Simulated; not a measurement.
**CdTe: field-gradient calculation**

- system: CdTe (2 atoms in the cell)
- method: DFT, r2SCAN, plane-wave PAW, default files, scalar-relativistic, no spin polarisation

It belongs to a series of runs on one base structure; here: functional r2SCAN at the relaxed positions. Figures and captions count atoms from 1; the log counts them from 0 in places.

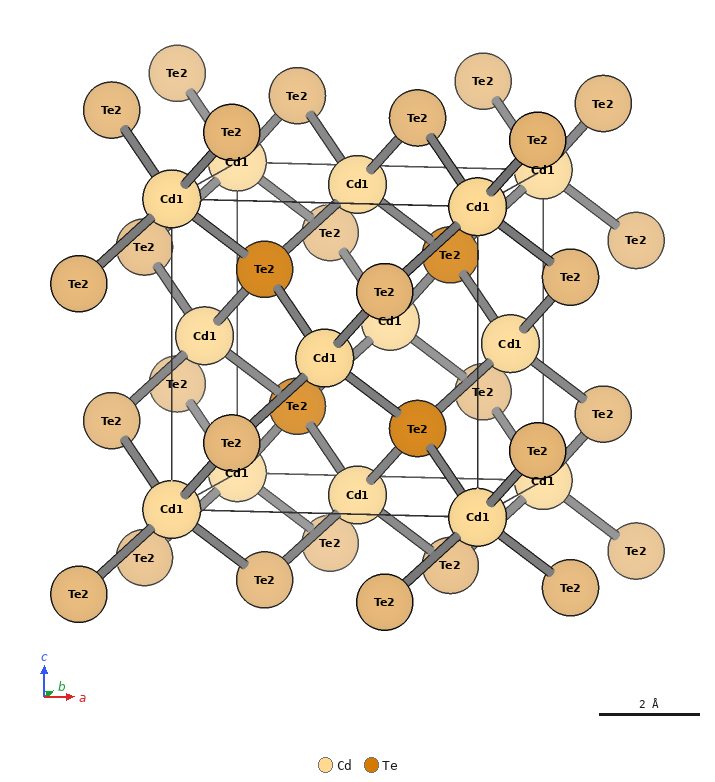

The structure as given in the input (ball-and-stick view of the cell 4 times as large as that of the calculation, set on its symmetry axes, seen slightly off an axis; neighbours outside the cell are drawn fainter; atoms are numbered from 1 in the order of the input). Near neighbours in the crystal (not all of them lie inside the picture): Cd has 4 Te at 2.72 Å; Te has 4 Cd at 2.72 Å.

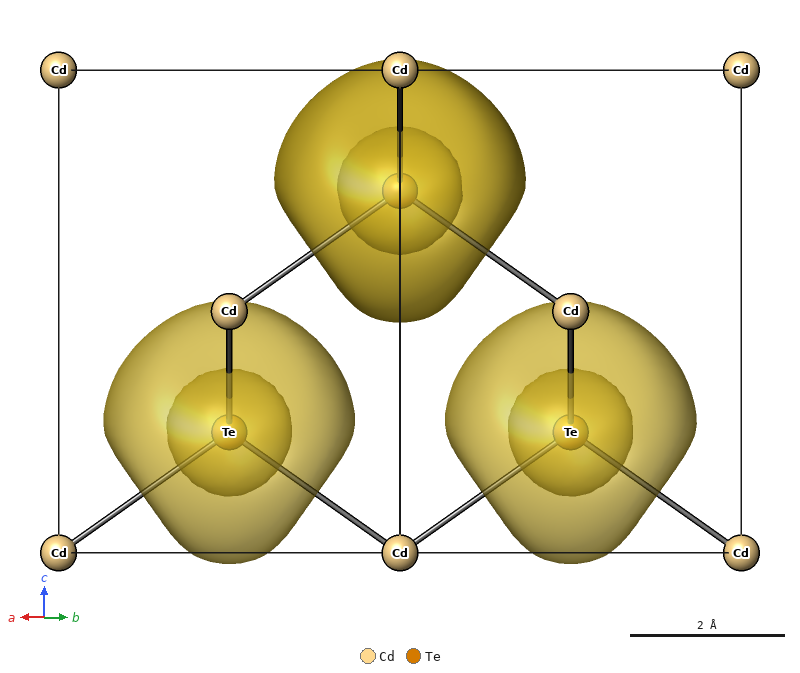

Isosurface of the ELF at 0.45 (yellow), seen along [110]. Core shells and regions of very low density are left out. Sticks mark near contacts. The outline is the cell set on symmetry axes. Profiles from the grid: Cd–Te (2.72 Å): the ELF is about 0.50 at the midpoint. The fields are those of the smooth PAW valence density.

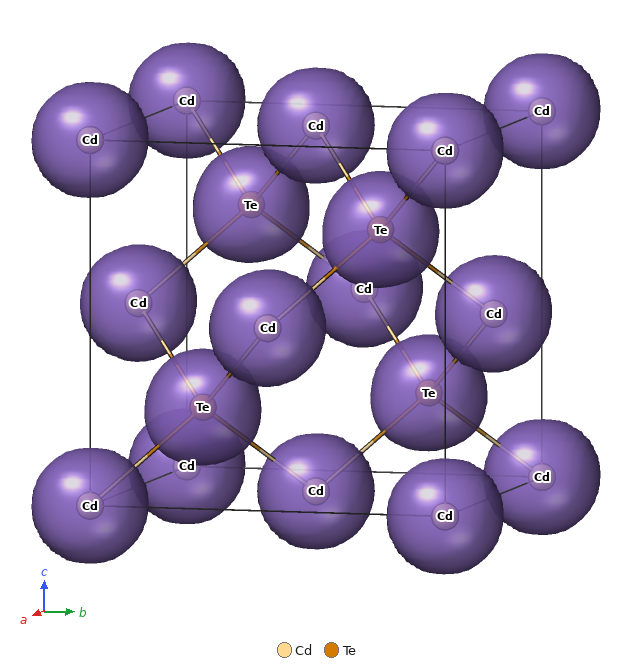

Isosurface of the valence electron density at 0.6 e/Å³ (purple), seen slightly off an axis. Sticks mark near contacts. The outline is the cell set on symmetry axes. At this value the density breaks into separate islands; it holds about 80 % of the electrons treated as valence (semicore included). It is pinched off along the Cd–Te (2.72 Å) contacts. On the grid the lowest density along these lines, outside the cores, is 0.39 e/Å³ (Cd–Te, 2.72 Å).

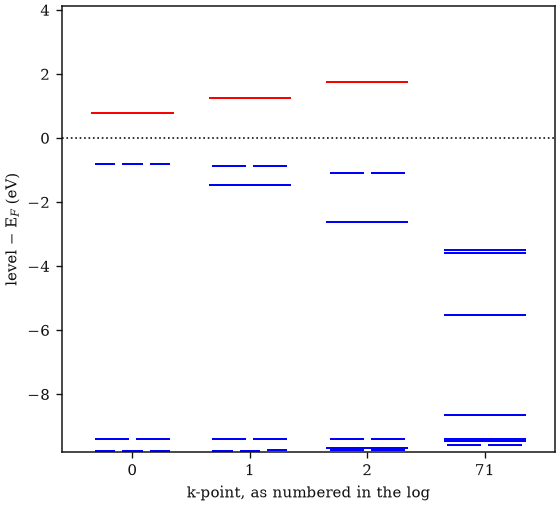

Kohn–Sham levels near the Fermi level (dotted) at the few k-points that the log prints; levels within 0.02 eV of each other stand side by side. Among these points the highest filled and lowest empty levels are 1.59 eV apart, which is the gap on the mesh.

The input that produced these results follows, with the program's output.

**Input file**
```yaml
crystal:
  lattice:
    - [0.0, 3.14, 3.14]
    - [3.14, 0.0, 3.14]
    - [3.14, 3.14, 0.0]
  atoms:
    - { symbol: Cd, position: [0.0, 0.0, 0.0] }
    - { symbol: Te, position: [0.25, 0.25, 0.25] }
kpoints:
  mp_grid: { grid: [12, 12, 12] }
scf:
  occupations: { method: fermi_dirac, width: 0.02 }
hamiltonian:
  xc: r2scan
  pseudopotentials: { kind: paw }
output:
  forces: true
  stress: true
  populations: true
  efg: { contact_densities: true }
  write_density: true
  write_potential: true
  elf: true
  volumetric_format: npy
```

Launch command:
```bash
dft run input.yaml --threads 1 --pin off --max-ram 3072MiB --backend cpu --events-out ev --progress --plain --runs-dir out
```

**What the program printed**
```
Cd, Te: output.efg is read without spin–orbit coupling, which moves field gradients at and beside such atoms by some per cent and up to a factor of two; PAW files take it under magnetization.noncollinear and magnetization.spin_orbit
Engine: dft, x86_64-unknown-linux-gnu
Pseudopotentials: kind: paw
Pseudopotential: Cd, paw, valence charge 20, recommended cutoff 500 eV (meta_gga), Cd.paw
Pseudopotential: Te, paw, valence charge 16, recommended cutoff 500 eV (meta_gga), Te.paw
Functional definition: r2SCAN
  parameter k0 = 0.174
  parameter k1 = 0.065
  parameter a1 = 4.9479
  exchange = r2scan_x(k0 = k0, k1 = k1, a1 = a1)
  correlation = r2scan_c
Crystal: 2 atoms, lattice volume = 61.918 Å³
Basis set: ecut = 500 eV, 1591 PW (Γ), exchange–correlation on 144×144×144 points (64 copies of the dense FFT grid, shifted against one another)
Bands: 22, of which v1, the nominal top of the filled ones, is band 18 counted from 1 (17 counted from 0)
Symmetry: 24 space group operations
Space group: F-43m (ITA 216), of the structure as read, at distance tolerance 4.0e-5 Å
k-points: 72 of 1728 (time reversal used)
Non-local potential: Cd, projectors of the file, l = 0: 3, l = 1: 2, l = 2: 2, l = 3: 1
Non-local potential: Te, projectors of the file, l = 0: 2, l = 1: 2, l = 2: 2, l = 3: 2
PAW form: soft (Blöchl's): semilocal exchange-correlation on the pseudo side does not see the compensation charge
PAW frozen core: Cd, regenerated for the run's functional (the file was generated under x = pbe(κ = 0.804, μ = 0.2195149727645171), c = pbe(β = 0.06672455060314922))
PAW frozen core: Te, regenerated for the run's functional (the file was generated under x = pbe(κ = 0.804, μ = 0.2195149727645171), c = pbe(β = 0.06672455060314922))
PAW one-centre angular grid: Cd, 590 points (default); XC on 160 Gauss nodes
PAW one-centre angular grid: Te, 590 points (default); XC on 160 Gauss nodes
Initial density: superposition of atomic densities (neutral atoms: chi_scale 0, normalization atom), corrected by the library's trained network
Initial wavefunctions: pseudopotential atomic-orbital guess
Functional: x = r2scan, c = r2scan; τ floored in thin density (d = 2e-4 eV/Å³)
SCF iter   1: F=—  HF=-15263.962953 eV  |F-HF|=—  |Δ(HF+E_count)|=         —  Δρ=4.63e-3  dr2=8.29e-3  dr2_τ=1.11e-2  ethr=1.77e-3  ⟨swp⟩=6.3  Hψ=7639  notcnv=0
preconditioner: auto → none  [insulator: Δε(μ)=1.540 eV  Ē_g=12.504 eV  σ=0.020 eV  W_gap=1.00  n_scr=14 (ndim 8)  ℏωp=20.0 eV  f_vac=0.160  D(μ)=0.00/eV (n_scr^D=0)  ε∞_Penn≈3.6]
SCF iter   2: F=—  HF=-15263.972524 eV  |F-HF|=—  |Δ(HF+E_count)|=   9.57e-3  Δρ=2.41e-3  dr2=1.48e-3  dr2_τ=3.32e-4  ethr=2.30e-5  ⟨swp⟩=4.0  Hψ=4073  notcnv=0
SCF iter   3: F=—  HF=-15263.973045 eV  |F-HF|=—  |Δ(HF+E_count)|=   5.21e-4  Δρ=1.15e-3  dr2=3.69e-4  dr2_τ=4.76e-5  ethr=4.12e-6  ⟨swp⟩=2.0  Hψ=2414  notcnv=0
SCF iter   4: F=—  HF=-15263.973260 eV  |F-HF|=—  |Δ(HF+E_count)|=   2.15e-4  Δρ=1.04e-4  dr2=7.12e-6  dr2_τ=4.32e-7  ethr=1.03e-6  ⟨swp⟩=2.0  Hψ=2907  notcnv=0
SCF iter   5: F=—  HF=-15263.973233 eV  |F-HF|=—  |Δ(HF+E_count)|=   2.74e-5  Δρ=3.24e-5  dr2=2.58e-7  dr2_τ=2.32e-8  ethr=1.98e-8  ⟨swp⟩=3.0  Hψ=2910  notcnv=0
SCF iter   6: F=-15263.973233 eV  HF=-15263.973233 eV  |F-HF|=6.68e-9  |Δ(HF+E_count)|=   2.09e-7  Δρ=4.86e-6  dr2=9.11e-9  dr2_τ=1.99e-9  ethr=2.78e-10  ⟨swp⟩=11.3  Hψ=11091  notcnv=0
SCF 1 converged in 6 iterations: F = -15263.973233 eV  dr2 = 9.11e-9
  greatest PAW one-centre occupation: 1.001 electrons in one spin orbital (limit 2), on the Cd atom at site 0 (counted from 0), in its partial waves of l = 1
SCF converged after 6 iterations
Free energy (F): -15263.973233 eV
Harris-Foulkes:  -15263.973233 eV  (|F-HF|=6.68e-9)
Internal energy: -15263.973233 eV  (E = F + TS)
E sigma→0 (E₀):  -15263.973233 eV
Fermi energy:    9.443033 eV
--- Per-component energies (eV) ---
  E_band       = -786.598432
  E_kinetic    = 688.235786
  E_local      = -5212.991215  (includes V_loc(G=0)·N_el)
  E_nonlocal   = -275.854731
  E_hartree    = 2650.963508
  E_xc         = -284.963705
  E_vxc        = -359.753140  (∫ρ·V_xc dr)
  E_paw        = -8792.471880  (= ΣΔE_a)
  E_vpaw       = -952.461326  (= ΣTr[D̂ρ^β])
  E_aug_tail   = -0.000032  (compensation charges beyond the density's cutoff)
  E_vtau       = 24.297307  (kinetic-family band-sum trace: ∫τ·v_τ [+ j·A + Jᵃ·Aᵃ] dr)
  E_ewald      = -4036.611048
  E_core_change = -0.279915  (= ΣΔE_core)
  E_smearing   = -0.000000  (= −TS)
  E_closure    = 0.000000  (closes the sum)
  Σ components = -15263.973233   (vs F -15263.973233, Δ=0.00e0)
--- Forces (eV/Å), atoms counted from 1 ---
  atom   1  Cd     0.00000000    -0.00000000    -0.00000000
  atom   2  Te    -0.00000000     0.00000000     0.00000000
  max |Σ_I F_I| component: 1.02e-16 eV/Å
--- Stress (GPa, compression-positive) ---
        7.069605       0.000000       0.000000
        0.000000       7.069605       0.000000
       -0.000000       0.000000       7.069605
  P = ⅓ Tr σ = 7.0696 GPa (70.696 kbar)
--- PAW observables at the nuclei: V_zz in 10²¹ V/m², potentials from the cell's mean, atoms counted from 1 ---
  atom   1  Cd V_zz =    -0.000000   η = 0.0000   by run symmetry: forbidden
            electrostatic potential = -7705.501086 V   contact ρ = 1035238.732147 e/Å³
  atom   2  Te V_zz =    -0.000000   η = 0.0000   by run symmetry: forbidden
            electrostatic potential = -8647.711292 V   contact ρ = 1467794.715281 e/Å³
--- Band table (eV; the first three rows and the last of 72) ---
  k-point 0: bands = ["-96.5679", "-56.7200", "-56.7200", "-56.7200", "-28.3873", "-28.3873", "-28.3873", "-28.3714", "-28.3714", "-3.5019", "-0.3299", "-0.3299", "-0.3299", "0.0331", "0.0331", "8.6361", "8.6361", "8.6361", "10.2255", "13.6020", "13.6020", "13.6020"]
  k-point 1: bands = ["-96.5679", "-56.7200", "-56.7200", "-56.7200", "-28.3873", "-28.3872", "-28.3872", "-28.3713", "-28.3713", "-3.4679", "-0.3228", "-0.3228", "-0.3065", "0.0324", "0.0324", "7.9638", "8.5568", "8.5568", "10.7075", "13.5698", "13.7211", "13.7211"]
  k-point 2: bands = ["-96.5679", "-56.7201", "-56.7200", "-56.7200", "-28.3873", "-28.3872", "-28.3872", "-28.3713", "-28.3713", "-3.3748", "-0.3041", "-0.3041", "-0.2300", "0.0313", "0.0313", "6.8139", "8.3564", "8.3564", "11.1810", "13.8292", "13.9935", "13.9935"]
  k-point 71: bands = ["-96.5679", "-56.7201", "-56.7201", "-56.7201", "-28.3874", "-28.3872", "-28.3863", "-28.3713", "-28.3707", "-2.8479", "-0.1582", "-0.1532", "-0.0069", "0.0290", "0.8048", "3.9282", "5.8473", "5.9589", "13.5574", "13.6363", "14.8413", "15.3119"]
--- Löwdin populations: 2 sites ---
  site symbol       q [e]
     0     Cd     18.7950
     1     Te     16.9868
  spilling = 0.006062 (of n_electrons = 36.000000)
```

**File populations.tsv**
```
# site	symbol	l	j	q
# orbitals = lowdin
# n_electrons = 36.000000
# spilling = 0.006062
0	Cd	0_4S	-	1.995361
0	Cd	0_5S	-	0.820583
0	Cd	1_4P	-	5.999191
0	Cd	2_4D	-	9.979862
1	Te	0_5S	-	1.870133
1	Te	1_5P	-	5.117730
1	Te	2_4D	-	9.998899
```

**File rho_z.tsv**
```
# z_ang	rho[e/angstrom^3]
# format = dft-planar-average/11
# lattice	0.000000000	3.140000000	3.140000000
# lattice	3.140000000	0.000000000	3.140000000
# lattice	3.140000000	3.140000000	0.000000000
# sites	2
# site	48	0.000000000	0.000000000	0.000000000
# site	52	1.570000000	1.570000000	1.570000000
0.000000	1.340217e0
0.123351	1.322663e0
0.246702	1.234032e0
0.370053	1.116339e0
0.493403	1.014231e0
0.616754	9.565173e-1
0.740105	9.473417e-1
0.863456	9.681917e-1
0.986807	9.881387e-1
1.110158	9.771800e-1
1.233508	9.177288e-1
1.356859	8.099616e-1
1.480210	6.693329e-1
1.603561	5.194165e-1
1.726912	3.837148e-1
1.850263	2.783458e-1
1.973614	2.077013e-1
2.096964	1.648614e-1
2.220315	1.376777e-1
2.343666	1.172097e-1
2.467017	1.006965e-1
2.590368	8.805225e-2
2.713719	7.909596e-2
2.837070	7.380394e-2
2.960420	7.260456e-2
3.083771	7.644886e-2
3.207122	8.739352e-2
3.330473	1.095625e-1
3.453824	1.505158e-1
3.577175	2.212833e-1
3.700525	3.329934e-1
3.823876	4.910715e-1
3.947227	6.894582e-1
4.070578	9.075522e-1
4.193929	1.112532e0
4.317280	1.266945e0
```

**File v_z.tsv**
```
# z_ang	v_es[eV]	v_tot[eV]
# format = dft-planar-average/11
# xc	r2scan
# density_cutoff_ev	2000
# datasets	Cd=:simpson_from_first_knot:soft:shift=0	Te=:simpson_from_first_knot:soft:shift=0
# lattice	0.000000000	3.140000000	3.140000000
# lattice	3.140000000	0.000000000	3.140000000
# lattice	3.140000000	3.140000000	0.000000000
# sites	2
# site	48	0.000000000	0.000000000	0.000000000
# site	52	1.570000000	1.570000000	1.570000000
0.000000	3.468578e0	-8.743869e0
0.123351	2.809029e0	-9.706246e0
0.246702	2.504766e0	-1.017489e1
0.370053	2.645398e0	-1.008770e1
0.493403	3.231672e0	-9.475391e0
0.616754	4.195186e0	-8.389308e0
0.740105	5.411044e0	-6.956414e0
0.863456	6.704477e0	-5.394497e0
0.986807	7.871426e0	-3.924492e0
1.110158	8.719336e0	-2.733798e0
1.233508	9.124787e0	-1.976379e0
1.356859	9.090389e0	-1.662834e0
1.480210	8.770641e0	-1.609441e0
1.603561	8.394886e0	-1.571804e0
1.726912	8.152238e0	-1.345592e0
1.850263	8.169940e0	-8.294543e-1
1.973614	8.506070e0	-2.865307e-2
2.096964	9.137051e0	1.057063e0
2.220315	9.947281e0	2.319781e0
2.343666	1.074797e1	3.502296e0
2.467017	1.135781e1	4.436645e0
2.590368	1.171732e1	5.069766e0
2.713719	1.188688e1	5.420475e0
2.837070	1.191040e1	5.566027e0
2.960420	1.179751e1	5.499806e0
3.083771	1.154208e1	5.198201e0
3.207122	1.110668e1	4.705439e0
3.330473	1.048854e1	3.919054e0
3.453824	9.746330e0	2.717524e0
3.577175	8.955379e0	1.253439e0
3.700525	8.167622e0	-2.913803e-1
3.823876	7.402942e0	-1.852500e0
3.947227	6.657203e0	-3.353333e0
4.070578	5.919007e0	-4.768178e0
4.193929	5.151662e0	-6.140399e0
4.317280	4.310252e0	-7.490700e0
```

**Key numbers**

```csv
quantity,value
outcome,converged
space group (tolerance 0.01 Å),F-43m (216)
electrons treated,36
free energy,−15263.9732 eV
Fermi energy,9.443 eV
gap on the k-point mesh,1.59 eV
pressure,7.07 GPa
field gradient V_zz (10²¹ V/m²),zero at all sites
largest force (length of the vector),under 0.001 eV/Å
hardware,"1 thread of Intel Xeon (Granite Rapids), 64 GiB of memory available, shared host"
wall time,12 s
peak memory,0.7 GiB
```

The program warns: the field gradients leave out spin–orbit coupling. The cell is under a pressure of 7.1 GPa at this level, so it is not at its equilibrium volume.
